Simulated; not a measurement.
**Run report: Mg23GaO24 (charge +1), single-point calculation (part 1 of 3)**

System: Mg23GaO24 (defect cell, 48 atoms in the cell, total charge +1).
Method: DFT PBE, scalar-relativistic, plane waves, PAW, spin-polarised.

The structure derives from a Materials Project entry. Figures and captions count atoms from 1; the log counts them from 0 in places.

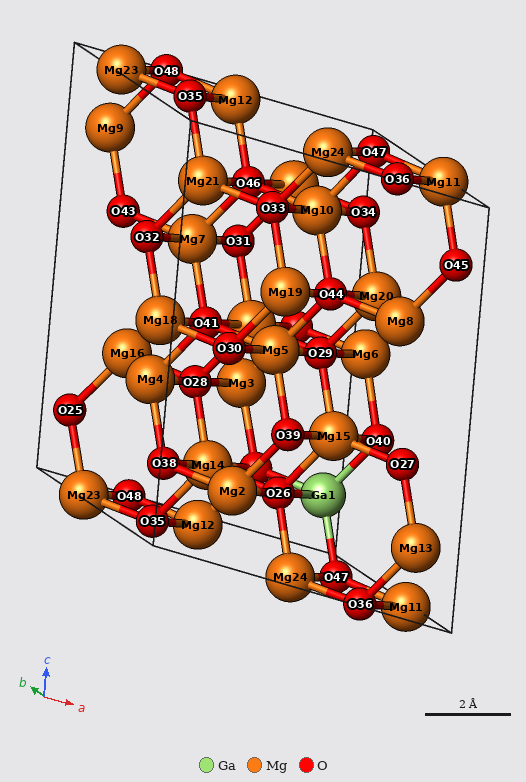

Fig. 1: The structure as given in the input (ball-and-stick view of the cell of the calculation, seen slightly off an axis; atoms are numbered from 1 in the order of the input). An atom can appear more than once, as a periodic image. Near neighbours in the periodic cell (some may lie outside the picture): Ga has 5 O at 1.96 to 2.07 Å; Mg has 5 O at 1.99 to 2.11 Å; O has 1 Ga at 1.96 to 2.07 Å and 4 Mg at 2.03 to 2.11 Å; O has 5 Mg at 1.99 to 2.10 Å.

Input file
```yaml
crystal:
  lattice:
    - [5.229567, -3.019292, -4.178041]
    - [-5.229567, 3.019292, -4.178041]
    - [5.229567, 9.057875, 4.17804]
  atoms:
    - { symbol: Ga, position: [0.792164439, 0.6247892898, 0.1667805655], spin: 0.2 }
    - { symbol: Mg, position: [0.2926566652, 0.1242817372, 0.166781193] }
    - { symbol: Mg, position: [0.6264854263, 0.9588655526, 0.3352288359] }
    - { symbol: Mg, position: [0.1265643427, 0.4569420878, 0.3333900821] }
    - { symbol: Mg, position: [0.4583625445, 0.2925192017, 0.5007556829] }
    - { symbol: Mg, position: [0.95771913, 0.7937861254, 0.5013867838] }
    - { symbol: Mg, position: [0.2910690756, 0.6254474275, 0.6663899995] }
    - { symbol: Mg, position: [0.7914200323, 0.1257975815, 0.6670932002] }
    - { symbol: Mg, position: [0.1243663625, 0.9585643432, 0.8327966992] }
    - { symbol: Mg, position: [0.6230885847, 0.459193559, 0.8321619019] }
    - { symbol: Mg, position: [0.9599025348, 0.2903253263, 0.0001073424] }
    - { symbol: Mg, position: [0.4579843577, 0.7904089063, -0.0017366653] }
    - { symbol: Mg, position: [0.8765369074, 0.04490699, 0.1667454284] }
    - { symbol: Mg, position: [0.3719699095, 0.5403232833, 0.1667446855] }
    - { symbol: Mg, position: [0.7074377097, 0.3727000836, 0.3349462381] }
    - { symbol: Mg, position: [0.2123833936, 0.8776301012, 0.3349531923] }
    - { symbol: Mg, position: [0.5418622608, 0.7087228978, 0.5006959718] }
    - { symbol: Mg, position: [0.0420960872, 0.2089580912, 0.5006984194] }
    - { symbol: Mg, position: [0.3751953044, 0.0417089488, 0.6667803948] }
    - { symbol: Mg, position: [0.8751977964, 0.5417116667, 0.6667827646] }
    - { symbol: Mg, position: [0.2078920088, 0.3747944803, 0.8327974531] }
    - { symbol: Mg, position: [0.7081299272, 0.8750307015, 0.8327973919] }
    - { symbol: Mg, position: [0.0441857727, 0.7094777728, -0.0014000993] }
    - { symbol: Mg, position: [0.5392479319, 0.2045481774, -0.0013900901] }
    - { symbol: O, position: [0.0393240611, 0.8720377961, 0.1667757559], spin: 0.2 }
    - { symbol: O, position: [0.5448866556, 0.3776044563, 0.1667812355], spin: 0.2 }
    - { symbol: O, position: [0.8746837161, 0.2081035971, 0.3325938126] }
    - { symbol: O, position: [0.3746146119, 0.7080251662, 0.3325957228] }
    - { symbol: O, position: [0.7090043281, 0.5418086891, 0.4992741849] }
    - { symbol: O, position: [0.2075865703, 0.04039215, 0.4992746688] }
    - { symbol: O, position: [0.541694597, 0.8751730663, 0.6667413995] }
    - { symbol: O, position: [0.0416950395, 0.3751754726, 0.6667449839] }
    - { symbol: O, position: [0.3764859431, 0.2093274763, 0.8342756229] }
    - { symbol: O, position: [0.8750743412, 0.7079138901, 0.8342776077] }
    - { symbol: O, position: [0.208743698, 0.5421988342, 0.0009026088] }
    - { symbol: O, position: [0.7088262384, 0.0422820335, 0.0009057406] }
    - { symbol: O, position: [0.6294695413, 0.7873660357, 0.1667385694], spin: 0.2 }
    - { symbol: O, position: [0.1268687798, 0.2900144826, 0.1667439233] }
    - { symbol: O, position: [0.4579593, 0.1246736468, 0.3324994179] }
    - { symbol: O, position: [0.9543174278, 0.6245338001, 0.3287506255], spin: 0.2 }
    - { symbol: O, position: [0.2913169604, 0.4583296949, 0.4995168269] }
    - { symbol: O, position: [0.791320416, 0.9590853949, 0.500281582] }
    - { symbol: O, position: [0.1245122329, 0.7923883982, 0.6667749912] }
    - { symbol: O, position: [0.624518053, 0.2923934474, 0.6667875644] }
    - { symbol: O, position: [0.9585278711, 0.1255795842, 0.8339815074] }
    - { symbol: O, position: [0.4577723532, 0.6255666385, 0.8332145144] }
    - { symbol: O, position: [0.7923069863, 0.4625744035, 0.0047936752], spin: 0.2 }
    - { symbol: O, position: [0.2922291128, 0.9589826382, 0.0010481166] }
magnetization:
  spin_polarized: true
total_charge: 1
basis:
  ecutwfc: 420
  fft_grid_basis: typed
kpoints:
  mp_grid: { grid: [2, 2, 2] }
hamiltonian:
  xc: pbe
  pseudopotentials: { kind: paw }
scf:
  occupations: { method: gaussian, width: 0.05 }
output:
  forces: true
  stress: false
  eigenvalues: true
  bader: true
  write_density: true
  volumetric_format: npy
  populations: true
```

Launched with:
```bash
dft run input.yaml --threads 4 --pin off --max-ram 10240MiB --backend cpu --events-out ev --progress --plain --runs-dir out
```

What the program printed
```
Engine: dft, x86_64-unknown-linux-gnu
Pseudopotentials: kind: paw
Pseudopotential: Ga, paw, valence charge 13, recommended cutoff 420 eV (normal), Ga.paw
Pseudopotential: Mg, paw, valence charge 10, recommended cutoff 420 eV (normal), Mg.paw
Pseudopotential: O, paw, valence charge 6, recommended cutoff 420 eV (normal), O.paw
Functional definition: PBE
  parameter kappa = 0.804
  parameter beta = 0.06672455060314922
  exchange = pbe_x(kappa = kappa, mu = beta*pi^2/3)
  correlation = pbe_c(beta = beta)
Crystal: 48 atoms, lattice volume = 527.756 Å³
Basis set: ecut = 420 eV, 10319 PW (Γ), exchange–correlation on 100×100×160 points (8 copies of the dense FFT grid, shifted against one another)
Bands: 242, of which v1, the nominal top of the filled ones, is band 193 counted from 1 (192 counted from 0)
Symmetry: 1 space group operations
Space group: P1 (ITA 1), of the structure as read, at distance tolerance 8.1e-5 Å
Magnetic group: BNS 1.1 (UNI 1), of the structure as read, at distance tolerance 8.1e-5 Å
k-points: 8
Non-local potential: Ga, projectors of the file, l = 0: 2, l = 1: 2, l = 2: 3, l = 3: 1
Non-local potential: Mg, projectors of the file, l = 0: 3, l = 1: 2, l = 2: 1
Non-local potential: O, projectors of the file, l = 0: 2, l = 1: 2, l = 2: 1
PAW form: soft (Blöchl's): semilocal exchange-correlation on the pseudo side does not see the compensation charge
PAW one-centre angular grid: Ga, 590 points (default); XC on 64 Gauss nodes
PAW one-centre angular grid: Mg, 110 points (default); XC on 64 Gauss nodes
PAW one-centre angular grid: O, 110 points (default); XC on 64 Gauss nodes
Initial density: superposition of atomic densities (chi_scale 0.1, normalization cell, long waves kept (reshape's long-wave potential 0.16 eV rms))
Starting moments: Σ|m| = 1.2 μB on 6 of 48 sites
Initial wavefunctions: pseudopotential atomic-orbital guess
Functional: x = pbe(κ = 0.804, μ = 0.2195149727645171), c = pbe(β = 0.06672455060314922)
SCF iter   1: F=—  HF=-61729.969606 eV  |F-HF|=—  |Δ(HF+E_count)|=         —  Δρ=4.12e-2 (↑3.91e-2 ↓4.12e-2)  dr2=2.67e1  dr2_m=2.14e-1  M=0.000 μB ∫|m|=0.228 μB  β_m=0.30  ethr=3.10e-3  ⟨swp⟩=6.0  Hψ=15265  notcnv=0  defer=78
preconditioner: auto → Resta (q_TF=auto, 2.590 Å⁻¹)  ε∞=3.2  [insulator: Δε(μ)=3.537 eV  Ē_g=15.569 eV  σ=0.050 eV  W_gap=1.00  n_scr=150 (ndim 8)  ℏωp=23.0 eV  f_vac=0.000  D(μ)=0.00/eV (n_scr^D=0)  ε∞_Penn≈3.2]
spin=Collinear: Resta preconditioning applied to the charge; magnetization (m = ρ↑ − ρ↓) channel mixes plain (no charge-response kernel on spin).
SCF iter   2: F=—  HF=-61725.673170 eV  |F-HF|=—  |Δ(HF+E_count)|=    4.30e0  Δρ=2.84e-2 (↑2.70e-2 ↓2.84e-2)  dr2=1.32e1  dr2_m=1.13e-1  M=0.000 μB ∫|m|=0.175 μB  β_m=0.30  ethr=3.10e-3  ⟨swp⟩=2.0  Hψ=4538  notcnv=0  defer=710
SCF iter   3: F=—  HF=-61722.999724 eV  |F-HF|=—  |Δ(HF+E_count)|=    2.67e0  Δρ=9.05e-3 (↑9.05e-3 ↓8.85e-3)  dr2=1.12e0  dr2_m=6.02e-2  M=0.000 μB ∫|m|=0.134 μB  β_m=0.30  ethr=3.10e-3  ⟨swp⟩=3.1  Hψ=6578  notcnv=0  defer=718
SCF iter   4: F=—  HF=-61722.958744 eV  |F-HF|=—  |Δ(HF+E_count)|=   4.10e-2  Δρ=4.79e-3 (↑4.79e-3 ↓4.18e-3)  dr2=1.83e-1  dr2_m=3.22e-2  M=0.000 μB ∫|m|=0.104 μB  β_m=0.30  ethr=2.90e-4  ⟨swp⟩=2.2  Hψ=5738  notcnv=0  defer=714
SCF iter   5: F=—  HF=-61722.958353 eV  |F-HF|=—  |Δ(HF+E_count)|=   3.91e-4  Δρ=2.97e-3 (↑2.97e-3 ↓2.65e-3)  dr2=6.25e-2  dr2_m=1.74e-2  M=0.000 μB ∫|m|=0.082 μB  β_m=0.30  ethr=4.74e-5  ⟨swp⟩=2.6  Hψ=6017  notcnv=0  defer=714
SCF iter   6: F=—  HF=-61722.994555 eV  |F-HF|=—  |Δ(HF+E_count)|=   3.62e-2  Δρ=1.58e-3 (↑1.56e-3 ↓1.58e-3)  dr2=4.19e-3  dr2_m=9.44e-3  M=0.000 μB ∫|m|=0.064 μB  β_m=0.30  ethr=1.62e-5  ⟨swp⟩=2.0  Hψ=6316  notcnv=0  defer=714
SCF iter   7: F=—  HF=-61722.999827 eV  |F-HF|=—  |Δ(HF+E_count)|=   5.27e-3  Δρ=1.10e-3 (↑1.10e-3 ↓1.04e-3)  dr2=7.09e-4  dr2_m=5.19e-3  M=0.000 μB ∫|m|=0.051 μB  β_m=0.30  ethr=1.09e-6  ⟨swp⟩=2.0  Hψ=6219  notcnv=0  defer=714
Mixer restart at iter 7: flushing history
spin-set hold released at iteration 7 (site moments contracting): the magnetisation degrees of freedom join the quasi-Newton model from the next iteration; the mixer history was flushed
SCF iter   8: F=—  HF=-61723.001107 eV  |F-HF|=—  |Δ(HF+E_count)|=   1.28e-3  Δρ=8.01e-4 (↑8.01e-4 ↓7.86e-4)  dr2=3.96e-4  dr2_m=2.88e-3  M=0.000 μB ∫|m|=0.040 μB  β_m=0.65  ethr=1.84e-7  ⟨swp⟩=2.5  Hψ=5610  notcnv=0  defer=714
SCF iter   9: F=—  HF=-61723.003168 eV  |F-HF|=—  |Δ(HF+E_count)|=   2.06e-3  Δρ=1.19e-4 (↑1.19e-4 ↓5.88e-5)  dr2=5.53e-5  dr2_m=2.73e-5  M=0.000 μB ∫|m|=0.007 μB  β_m=0.68  ethr=1.03e-7  ⟨swp⟩=3.0  Hψ=6335  notcnv=0  defer=714
SCF iter  10: F=—  HF=-61723.003503 eV  |F-HF|=—  |Δ(HF+E_count)|=   3.35e-4  Δρ=4.97e-5 (↑2.71e-5 ↓4.97e-5)  dr2=1.64e-5  dr2_m=3.78e-6  M=0.000 μB ∫|m|=0.003 μB  β_m=0.69  ethr=1.43e-8  ⟨swp⟩=2.3  Hψ=5104  notcnv=0  defer=714
SCF iter  11: F=—  HF=-61723.003513 eV  |F-HF|=—  |Δ(HF+E_count)|=   9.76e-6  Δρ=1.24e-5 (↑1.24e-5 ↓1.09e-5)  dr2=1.97e-6  dr2_m=3.15e-7  M=0.000 μB ∫|m|=0.001 μB  β_m=0.78  ethr=4.24e-9  ⟨swp⟩=2.0  Hψ=4746  notcnv=0  defer=714
SCF iter  12: F=—  HF=-61723.003515 eV  |F-HF|=—  |Δ(HF+E_count)|=   2.24e-6  Δρ=6.43e-6 (↑6.29e-6 ↓6.43e-6)  dr2=6.47e-7  dr2_m=6.14e-10  M=0.000 μB ∫|m|=0.000 μB  β_m=0.68  ethr=5.09e-10  ⟨swp⟩=2.0  Hψ=4816  notcnv=0  defer=714
SCF iter  13: F=—  HF=-61723.003515 eV  |F-HF|=—  |Δ(HF+E_count)|=   2.11e-9  Δρ=2.00e-6 (↑2.00e-6 ↓1.42e-6)  dr2=5.85e-8  dr2_m=5.38e-9  M=0.000 μB ∫|m|=0.000 μB  β_m=0.84  ethr=2.59e-11  ⟨swp⟩=15.4  Hψ=23380  notcnv=0
SCF iter  14: F=—  HF=-61723.003515 eV  |F-HF|=—  |Δ(HF+E_count)|=   3.58e-8  Δρ=9.82e-7 (↑8.52e-7 ↓9.82e-7)  dr2=1.41e-8  dr2_m=3.95e-10  M=0.000 μB ∫|m|=0.000 μB  β_m=0.70  ethr=1.52e-11  ⟨swp⟩=3.0  Hψ=8526  notcnv=0
SCF iter  15: F=-61723.003515 eV  HF=-61723.003515 eV  |F-HF|=3.06e-10  |Δ(HF+E_count)|=   3.00e-9  Δρ=1.73e-7 (↑1.73e-7 ↓1.40e-7)  dr2=2.06e-10  dr2_m=5.67e-11  M=0.000 μB ∫|m|=0.000 μB  ethr=3.65e-12  ⟨swp⟩=3.0  Hψ=7699  notcnv=0
SCF 1 converged in 15 iterations: F = -61723.003515 eV  dr2 = 2.06e-10
  greatest PAW one-centre occupation: 1.000 electrons in one spin orbital (limit 2), on the Mg atom at site 23 (counted from 0), in its partial waves of l = 0
```

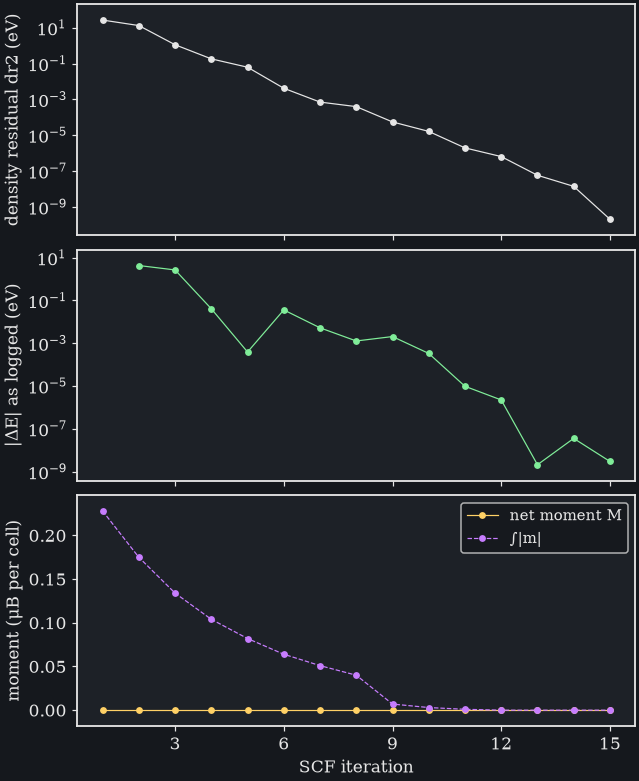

Fig. 2: Convergence of the self-consistent field: density residual dr2, size of the energy change and magnetic moment against the SCF iteration. The residual falls at every step. The net moment stays at 0.0 μB per cell, and ∫|m| falls to zero.

```
WARN: the starting moments were not kept: the SCF closed with an absolute magnetisation of 1.2e-5 μB, where they sum to 1.2 μB in size (6 sites). That is at most 0.1 of that sum. Measured as dr2_m measures the in/out step, that magnetisation stands 1.6e-11 eV from none, at or under the dr2_threshold of 1.0e-7 eV: it is no larger than a step whose dr2_m would equal this threshold. The system may hold no moment; this SCF shows only that its start led to no more than that. To try another start: raise the starting moments (crystal.atoms[].spin, magnetization.per_species, magnetization.initial_magnetization, or on a non-collinear deck that types none of these the spinor_matrix: blocks that start its atoms; where the total moment is fixed, keep their sum and leave initial_magnetization as it is; typed ones take the place of any that the run laid by itself, positive ones on a crystal's lanthanoids without a Hubbard term where scf.initial_density.shell_occupations: [] is typed) or, if the notice of its spin-set hold's release reads "site moments contracting" or "site moments show no strong build", lengthen the hold (scf.mixing.spin_hold: { on: { confirm: 4 } }). Each may lead to a state that holds a moment. A second SCF, from the converged charge density, with the starting moments and any scf.initial_density.shell_occupations laid on it anew, would have followed, and was not run: the deck does not ask for one (magnetization.retry_lost_moments is false, the default). To let it run, set magnetization.retry_lost_moments: true and run the deck again, where that key's refused combinations let it; where memory then withholds it, that run's warning says so.
SCF converged after 15 iterations
Magnetization: 0.0000 μB (193.0000 up, 193.0000 down)
Absolute magnetization: 0.0000 μB (∫|ρ↑−ρ↓|, with the PAW one-centre terms)
Spin contamination: 0.0000 ħ² per cell (⟨S²⟩ above its minimum at these occupations)
Per-site moments (μB) at R_I (Å): [(2.185239196222411e-7, 0.8074532796494064), (1.993490108984935e-8, 0.8245764050398584), (9.47224956808851e-9, 0.8217204992520122), (9.735815157683689e-9, 0.8241973568399663), (1.6502810804648702e-9, 0.8274536242288452), (9.955686012384873e-9, 0.8262455228677367), (1.4380640496899954e-9, 0.8307166490550855), (1.0343116226076882e-9, 0.8307161143192079), (1.6186507228887685e-9, 0.8274661804466074), (9.948910054887263e-9, 0.8262226422416916), (9.738748204874987e-9, 0.8242013890095264), (9.465479863193869e-9, 0.8217245944096878), (2.2379711543372923e-8, 0.8252724007828874), (2.2364444224097284e-8, 0.8252913344395548), (2.3608140381290214e-8, 0.822759017646147), (2.364860603026293e-8, 0.8227565022183995), (1.7072993072327177e-10, 0.8279242509813114), (1.6737317022723248e-10, 0.8279292342318183), (1.889991942003788e-9, 0.8295626125071559), (1.888665971887702e-9, 0.8295582824905949), (2.0130597870602157e-10, 0.8279007749507816), (1.92370636103431e-10, 0.8279135962115093), (2.359847073635164e-8, 0.8227451743741868), (2.3596586779756263e-8, 0.8227818193809415), (-1.0159504338091445e-6, 0.8362733475767009), (-1.0159837351029724e-6, 0.8362233802640755), (6.156241820378402e-8, 0.8252724007828874), (6.15976001763924e-8, 0.8252913344395548), (2.792711964130131e-8, 0.822759017646147), (2.7783596253250953e-8, 0.8227565022183995), (3.9124850681431244e-9, 0.8279135962115093), (3.355934961467283e-9, 0.8279007749507816), (2.8073222091418248e-8, 0.8227818193809415), (2.7961786566062054e-8, 0.8227451743741868), (6.119539590287098e-8, 0.8253130952129429), (6.125544319292321e-8, 0.8252843132038827), (-1.0191670728577262e-6, 0.8102243226885673), (5.628880073601034e-8, 0.8257900092749177), (3.6746635145677045e-8, 0.8245764050398584), (-1.0288393739976521e-6, 0.8074541405365787), (1.2303506496448406e-8, 0.8241973568399663), (2.518146389879739e-8, 0.8217204992520122), (3.623569895350292e-9, 0.8274488158641646), (3.359794587243227e-9, 0.8274460742090033), (1.2344907454778929e-8, 0.8242013890095264), (2.5338748988226555e-8, 0.8217245944096878), (-1.0289871366471005e-6, 0.8074532796494064), (3.725337693284171e-8, 0.8245833372737107)]
Free energy (F): -61723.003515 eV
Harris-Foulkes:  -61723.003515 eV  (|F-HF|=3.06e-10)
Internal energy: -61723.003515 eV  (E = F + TS)
E sigma→0 (E₀):  -61723.003515 eV
Fermi energy:    7.929426 eV
--- Per-component energies (eV) ---
  E_band       = -7447.971968
  E_kinetic    = 6149.338548
  E_local      = -44085.922595  (includes V_loc(G=0)·N_el)
  E_nonlocal   = 3766.295708
  E_hartree    = 15925.258577
  E_xc         = -2546.134898
  E_vxc        = -3230.794955  (∫ρ·V_xc dr)
  E_paw        = -12505.696288  (= ΣΔE_a)
  E_vpaw       = -1897.465286  (= ΣTr[D̂ρ^β])
  E_aug_tail   = 0.059716  (compensation charges beyond the density's cutoff)
  E_ewald      = -28426.202284
  E_smearing   = -0.000000  (= −TS)
  E_closure    = 0.000000  (closes the sum)
  E_deformation_potential = 15.700929  (in the stress; not in F)
  Σ components = -61723.003515   (vs F -61723.003515, Δ=0.00e0)
--- Forces (eV/Å), atoms counted from 1 ---
  atom   1  Ga     0.02395759    -0.01494855     0.00221277
  atom   2  Mg    -0.03306996     0.01870243     0.00067859
  atom   3  Mg     0.03178435     0.17617210     0.00000265
  atom   4  Mg     0.14622956    -0.03605196    -0.00024159
  atom   5  Mg     0.00799542     0.04790077    -0.00005899
  atom   6  Mg     0.00977441     0.18618789    -0.00003808
  atom   7  Mg     0.01618449     0.02300808    -0.00000257
  atom   8  Mg    -0.01145918    -0.02451706     0.00001575
  atom   9  Mg    -0.03744077    -0.03137088    -0.00001976
  atom  10  Mg    -0.15606393    -0.10167712     0.00016891
  atom  11  Mg     0.10455133    -0.10858886    -0.00005923
  atom  12  Mg    -0.13601884    -0.11576257     0.00018088
  atom  13  Mg    -0.06403782     0.03667448    -0.13434621
  atom  14  Mg    -0.06464166     0.03704847     0.13378351
  atom  15  Mg     0.08892498     0.10006607     0.13113671
  atom  16  Mg     0.08826654     0.09989318    -0.13139358
  atom  17  Mg     0.04710809     0.06098792     0.00279968
  atom  18  Mg     0.04687382     0.06089612    -0.00291500
  atom  19  Mg     0.01710770    -0.00984886     0.00001884
  atom  20  Mg     0.01689213    -0.01018172     0.00004072
  atom  21  Mg    -0.02836620    -0.07079394     0.00278276
  atom  22  Mg    -0.02860813    -0.07069211    -0.00271668
  atom  23  Mg    -0.04233169    -0.12738666    -0.13138498
  atom  24  Mg    -0.04270137    -0.12796192     0.13045391
  atom  25  O     -0.01394487     0.00874847     0.56373753
  atom  26  O     -0.01400735     0.00844747    -0.56195380
  atom  27  O     -0.08858660    -0.05940994     0.00310782
  atom  28  O     -0.08939628    -0.05911012    -0.00339018
  atom  29  O     -0.02054572    -0.09744867    -0.05212557
  atom  30  O     -0.02067209    -0.09790857     0.05194681
  atom  31  O     -0.00758467     0.00446157     0.00005251
  atom  32  O     -0.00775398     0.00408351    -0.00000406
  atom  33  O      0.07398399     0.06638347    -0.05210520
  atom  34  O      0.07416323     0.06650986     0.05193352
  atom  35  O      0.00677266     0.10699517    -0.00366972
  atom  36  O      0.00736968     0.10647013     0.00332474
  atom  37  O      0.59497626    -0.34253204    -0.00180852
  atom  38  O      0.02737740    -0.01559172     0.00079473
  atom  39  O     -0.06152242    -0.14533676     0.00054342
  atom  40  O     -0.56567377    -0.35246277    -0.00173166
  atom  41  O     -0.07584695    -0.02462944     0.00050911
  atom  42  O     -0.02068642    -0.12141039    -0.00004683
  atom  43  O     -0.02540884    -0.04889011     0.00009194
  atom  44  O      0.02936624     0.04598718    -0.00005163
  atom  45  O     -0.01659289     0.07784756     0.00018542
  atom  46  O      0.09420222     0.07890089    -0.00015595
  atom  47  O      0.02358586     0.66601649    -0.00219944
  atom  48  O      0.09551112     0.12612542     0.00191613
  max |Σ_I F_I| component: 3.35e-6 eV/Å
```

The run behind this (48 atoms in its input) took 3.4 min on 4 threads of Intel Xeon Platinum 8175M (Skylake/Cascade Lake), with a peak memory of 3.2 GiB. The host was shared, and the program was a development build.
